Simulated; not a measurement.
# Ca (fcc) as a reference phase

Wanted: Ca (fcc) at rest, in the settings of the defect cells.

Main program and level: unnamed code; plane-wave PAW DFT, PBEsol; relaxation of a reference phase for chemical potentials; PAW set soft_1.

## Step 1: The starting structure

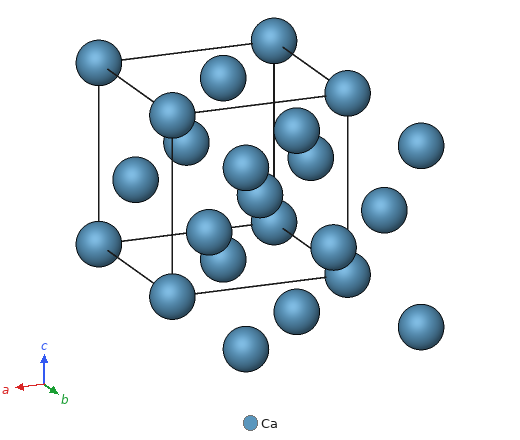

Start, viewed from a free direction; calcium blue. 1×2×1 cells are drawn. This picture shows the conventional cell, with its axes. Some periodic images of atoms are drawn too.

## Step 2: Reference phase

Cell and atoms are relaxed together, until forces and stress fall under their thresholds.

Ca.pbesol/input.yaml reads:

```yaml
crystal:
  lattice:
    - [0.0, 2.7942, 2.7942]
    - [2.7942, 0.0, 2.7942]
    - [2.7942, 2.7942, 0.0]
  atoms:
    - { symbol: Ca, position: [0.0, 0.0, 0.0] }
basis:
  ecutwfc: 420
  xc_grid: 2
hamiltonian:
  xc: pbesol
  pseudopotentials: { kind: paw, paw: { folder: soft_1 }, xc_functional: pbe }
kpoints:
  mp_grid: { grid: [12, 12, 12] }
scf:
  occupations: { method: fermi_dirac, width: 0.05 }
  max_iter: 150
output:
  forces: true
  stress: true
relax:
  f_tol: 0.01
  max_steps: 60
  cell: {}
checkpoint:
  write: "../Ca.pbesol.run"
  compress: false
  write_wavefunctions: false
  write_every: 100000
```

Command:

```
$ dft run input.yaml --threads 4 --pin off --max-ram 13189MiB --backend cpu --events-out ev --progress --plain --runs-dir out
```

Numbers of over 12 decimals in the logs are rounded to 6 here.

Output:

```text
[... repeated set-up lines and file paths are left out, and long positions are rounded to six places ...]
Engine: dft, aarch64-unknown-linux-gnu
Pseudopotentials: kind: paw
Pseudopotential: Ca, paw, valence charge 10, recommended cutoff 420 eV (normal), soft_1/Ca.paw
Functional definition: PBEsol
  exchange = pbesol_x
  correlation = pbesol_c
Crystal: 1 atoms, lattice volume = 43.632 Å³
Basis set: ecut = 420 eV, 869 PW (Γ), exchange–correlation on 54×54×54 points (8 copies of the dense FFT grid, shifted against one another)
Bands: 9, of which v1, the nominal top of the filled ones, is band 5 counted from 1 (4 counted from 0)
Symmetry: 48 space group operations
Space group: Fm-3m (ITA 225), of the structure as read, at distance tolerance 3.5e-5 Å
k-points: 72 of 1728
Non-local potential: Ca, projectors of the file, l = 0: 3, l = 1: 2, l = 2: 2
PAW form: soft (Blöchl's): semilocal exchange-correlation on the pseudo side does not see the compensation charge
PAW frozen core: Ca, regenerated for the run's functional, and the local potential with it (the file was generated under x = pbe(κ = 0.804, μ = 0.219515), c = pbe(β = 0.066725))
PAW one-centre angular grid: Ca, 110 points (default); XC on 64 Gauss nodes
Initial density: superposition of atomic densities (chi_scale 0.1, normalization cell)
Initial wavefunctions: pseudopotential atomic-orbital guess
Functional: x = pbesol(κ = 0.804, μ = 0.123457), c = pbesol(β = 0.046)
SCF iter   1: F=—  HF=-1793.722287 eV  |F-HF|=—  |Δ(HF+E_count)|=         —  Δρ=6.26e-3  dr2=1.44e-2  ethr=3.10e-3  ⟨swp⟩=6.0  Hψ=5284  notcnv=0
preconditioner: auto → none  [metal: Δε(μ)=0.012 eV  Ē_g=3.464 eV  σ=0.050 eV  W_gap=0.06  n_scr=8 (ndim 8)  ℏωp=8.0 eV  f_vac=0.000  D(μ)=1.56/eV (n_scr^D=14)  sad-step TF]
SCF iter   2: F=—  HF=-1793.724714 eV  |F-HF|=—  |Δ(HF+E_count)|=   2.43e-3  Δρ=4.04e-3  dr2=6.93e-3  ethr=1.44e-4  ⟨swp⟩=2.0  Hψ=1477  notcnv=0
SCF iter   3: F=—  HF=-1793.726890 eV  |F-HF|=—  |Δ(HF+E_count)|=   2.18e-3  Δρ=5.70e-4  dr2=1.30e-4  ethr=6.93e-5  ⟨swp⟩=2.1  Hψ=928  notcnv=0
SCF iter   4: F=—  HF=-1793.726850 eV  |F-HF|=—  |Δ(HF+E_count)|=   4.00e-5  Δρ=8.26e-5  dr2=3.21e-6  ethr=1.30e-6  ⟨swp⟩=2.0  Hψ=983  notcnv=0
SCF iter   5: F=—  HF=-1793.726848 eV  |F-HF|=—  |Δ(HF+E_count)|=   1.98e-6  Δρ=1.01e-5  dr2=2.76e-8  ethr=1.00e-9  ⟨swp⟩=3.0  Hψ=2578  notcnv=0
SCF iter   6: F=-1793.726848 eV  HF=-1793.726848 eV  |F-HF|=1.26e-10  |Δ(HF+E_count)|=   3.85e-9  Δρ=1.62e-6  dr2=7.11e-10  ethr=2.76e-10  ⟨swp⟩=2.0  Hψ=2200  notcnv=0
SCF 1 converged in 6 iterations: F = -1793.726848 eV  dr2 = 7.11e-10
  greatest PAW one-centre occupation: 0.996 electrons in one spin orbital (limit 2), on the Ca atom at site 0 (counted from 0), in its partial waves of l = 0
relax step   1: F+E_penalty+E_count = -1793.72684794 eV  Δ(F+E_penalty+E_count) = +0.000e0 eV  max|allowed force component| = 0.000e0 eV/Å  Δτ_max = 0.0000 Å  P = -1.157 GPa  Ω = 43.632 Å³  (6 SCF iters, dr2 threshold 1.00e-7 eV, accepted)
[... the SCF cycles and remarks between the steps are left out from here to the last step ...]
relax step   2: F+E_penalty+E_count = -1793.73438875 eV  Δ(F+E_penalty+E_count) = -7.541e-3 eV  max|allowed force component| = 0.000e0 eV/Å  Δτ_max = 0.0000 Å  P = -0.712 GPa  Ω = 42.346 Å³  energy of the carried Pulay correction = +1.420e-6 eV  (4 SCF iters, dr2 threshold 1.00e-7 eV, accepted)
relax step   3: F+E_penalty+E_count = -1793.73839467 eV  Δ(F+E_penalty+E_count) = -4.006e-3 eV  max|allowed force component| = 0.000e0 eV/Å  Δτ_max = 0.0000 Å  P = +0.064 GPa  Ω = 40.439 Å³  energy of the carried Pulay correction = +3.606e-6 eV  (4 SCF iters, dr2 threshold 1.00e-7 eV, accepted)
relax step   4: F+E_penalty+E_count = -1793.73842332 eV  Δ(F+E_penalty+E_count) = -2.865e-5 eV  max|allowed force component| = 0.000e0 eV/Å  Δτ_max = 0.0000 Å  P = +0.001 GPa  Ω = 40.581 Å³  energy of the carried Pulay correction = +3.440e-6 eV  (3 SCF iters, dr2 threshold 1.03e-8 eV, accepted)
Initial wavefunctions: pseudopotential atomic-orbital guess (no wavefunctions were taken with the density)
iter 1 solved again at ethr=2.70e-8 eV; its pass at ethr=3.10e-3 eV (dr2=2.70e-6 eV) is discarded
SCF iter   1: F=—  HF=-1793.738417 eV  |F-HF|=—  |Δ(HF+E_count)|=         —  Δρ=1.22e-5  dr2=1.33e-8  ethr=2.70e-8  ⟨swp⟩=3.1  Hψ=7378  notcnv=0
SCF iter   2: F=—  HF=-1793.738417 eV  |F-HF|=—  |Δ(HF+E_count)|=   3.64e-7  Δρ=5.71e-6  dr2=1.97e-9  ethr=1.33e-10  ⟨swp⟩=2.5  Hψ=1002  notcnv=0
SCF iter   3: F=—  HF=-1793.738417 eV  |F-HF|=—  |Δ(HF+E_count)|=  6.23e-11  Δρ=1.31e-6  dr2=1.09e-10  ethr=1.97e-11  ⟨swp⟩=1.0  Hψ=648  notcnv=0
SCF iter   4: F=-1793.738417 eV  HF=-1793.738417 eV  |F-HF|=2.27e-13  |Δ(HF+E_count)|=  7.73e-12  Δρ=5.50e-8  dr2=4.32e-13  ethr=1.00e-12  ⟨swp⟩=5.0  Hψ=2154  notcnv=0
SCF 5 converged in 4 iterations: F = -1793.738417 eV  dr2 = 4.32e-13
relax step   5: F+E_penalty+E_count = -1793.73841705 eV  Δ(F+E_penalty+E_count) = +6.266e-6 eV  max|allowed force component| = 0.000e0 eV/Å  Δτ_max = 0.0000 Å  P = +0.002 GPa  Ω = 40.581 Å³  stress off target by 1.66e-3 GPa  SCF on the basis re-selected at this cell (its energy is not comparable with the rows above)  (4 SCF iters)
basis re-selected at this cell: Δ(F+E_penalty+E_count) = +6.266e-6 eV, ΔP = +0.000 GPa vs the last step (what re-selecting the basis moved, of the pressure what is left beyond the Pulay correction that the steps carried, after the strain that the cell walked [...]
SCF converged after 4 iterations
Free energy (F): -1793.738417 eV
Harris-Foulkes:  -1793.738417 eV  (|F-HF|=2.27e-13)
Internal energy: -1793.725955 eV  (E = F + TS)
E sigma→0 (E₀):  -1793.732186 eV
Entropy (-TS):   -0.012462 eV (-12.462 meV/atom)
Fermi energy:    5.161555 eV
--- Per-component energies (eV) ---
  E_band       = -171.450516
  E_kinetic    = 251.649451
  E_local      = -839.884904  (includes V_loc(G=0)·N_el)
  E_nonlocal   = 91.263457
  E_hartree    = 276.954514
  E_xc         = -125.069252
  E_vxc        = -155.951125  (∫ρ·V_xc dr)
  E_paw        = -843.618748  (= ΣΔE_a)
  E_vpaw       = -72.436416  (= ΣTr[D̂ρ^β])
  E_aug_tail   = -0.000005  (compensation charges beyond the density's cutoff)
  E_ewald      = -605.139264
  E_core_change = 0.118794  (= ΣΔE_core)
  E_smearing   = -0.012462  (= −TS)
  E_closure    = -0.000000  (closes the sum)
  Σ components = -1793.738417   (vs F -1793.738417, Δ=0.00e0)
--- Forces (eV/Å), atoms counted from 1 ---
  atom   1  Ca     0.00000000     0.00000000    -0.00000000
  max |Σ_I F_I| component: 3.29e-32 eV/Å
--- Stress (GPa, compression-positive) ---
        0.001657       0.000000       0.000000
        0.000000       0.001657       0.000000
        0.000000       0.000000       0.001657
  P = ⅓ Tr σ = 0.0017 GPa (0.017 kbar)
--- Relaxed structure (4 steps of the walk, 4 accepted, 1 SCFs on fresh bases) ---
  F+E_penalty+E_count = -1793.73841705 eV   max|allowed force component| = 0.000e0 eV/Å   (the final SCF, on the basis selected at the relaxed cell)
  cell:  # Å, volume = 40.5806 Å³
    - [0, 2.727487, 2.727487]
    - [2.727487, 0, 2.727487]
    - [2.727487, 2.727487, 0]
  atoms:
    - { symbol: Ca, position: [0.0, 0.0, 0.0] }
```

The job ended after 3.6 s (4 threads of Arm Neoverse N1, shared host; peak memory 0.31 GiB).

The steps of the relaxation:

```tsv
step	energy less that of the first step (eV)	largest force component (eV/Å)	pressure (GPa)	volume (Å³)
1	0.0000	0.0000	-1.16	43.63
2	-0.0075	0.0000	-0.71	42.35
3	-0.0115	0.0000	0.06	40.44
4	-0.0116	0.0000	0.00	40.58
5*	-0.0116	0.0000	0.00	40.58
```

Relaxation steps marked * repeat the geometry before them on a plane-wave basis chosen anew for their cell, so energy and pressure can jump there.

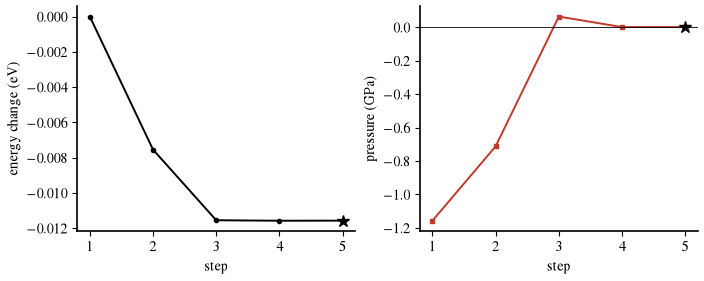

Energy and pressure along the relaxation. Stars mark steps on a basis chosen anew.

```tsv
conventional cell, symmetrised	before	after	change
a (Å)	5.588	5.455	-2.4 %
b (Å)	5.588	5.455	-2.4 %
c (Å)	5.588	5.455	-2.4 %
volume (Å³/atom)	43.63	40.58	-7.0 %
```

The relaxed structure:

```xyz
1
Lattice="0.0000 2.7275 2.7275 2.7275 0.0000 2.7275 2.7275 2.7275 0.0000" Properties=species:S:1:pos:R:3 pbc="T T T"
Ca    0.0000    0.0000    0.0000
```

This step gave:

```
energy per atom on the program's zero : -1793.7322 eV
```

The relaxation ends with a pressure of 0.00 GPa.

## Step 3: Summary of results

| Property | Result |
| --- | --- |
| volume per atom, start and end | 43.63 and 40.58 Å³ |
| cell vectors at the end, lengths | 3.857, 3.857, 3.857 Å |

**Reading.** The cell shrank by 7.0 % in volume. The energy per atom is on the program's own zero and has a meaning only in differences between runs alike.

[Logs are printed without paths, hosts, clocks, repeated set-up lines and the standing remarks that a program may print on its own settings, such as how far it seeks lower states.]

[Elemental Th, Pa, Ac and Ra were run at their measured lattice, without relaxation.]

[Hosts, paths, dates, database ids (printed as entryN), source tags and the programs' standing remarks are cut or masked in the printed files.]
